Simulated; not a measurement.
# Which axis? Three views of Na₃InCl₆

Na₃InCl₆ (space group P3̄1c, No. 163), a = 6.726 Å and c = 12.040 Å. Cell and atoms were relaxed with LDA.

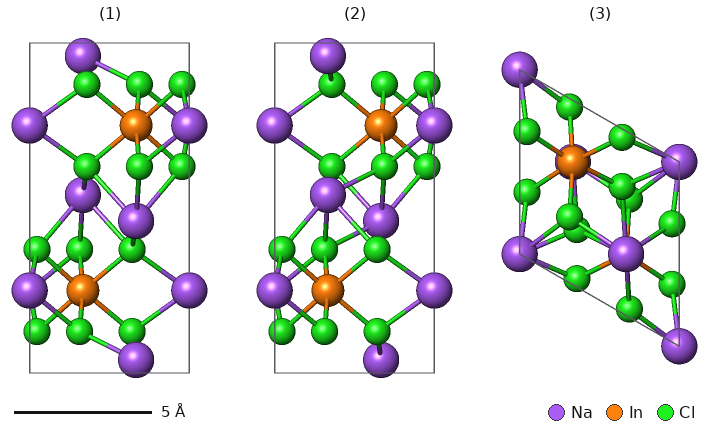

**Which panel looks down c?** Panel (3). Down c the outline of a hexagonal cell is a rhombus with angles of 60° and 120°, 6.73 Å on a side. The other two show rectangles of 5.82 by 12.04 Å, since a and b make an angle of 120° and so one of them is seen foreshortened.

Atoms that lie behind one another merge in such a view: the 26 balls drawn show at 22 places down a, 22 places down b and 18 places down c.

The structure is taken as given: this run doesn't tell whether it is the form that the compound takes at room conditions.

Run time: 35 s on 4 threads of Arm Neoverse V2, shared host (cell relaxation, LDA, Na3InCl6, 20 atoms, k-mesh 5×5×3, cutoff 420 eV).
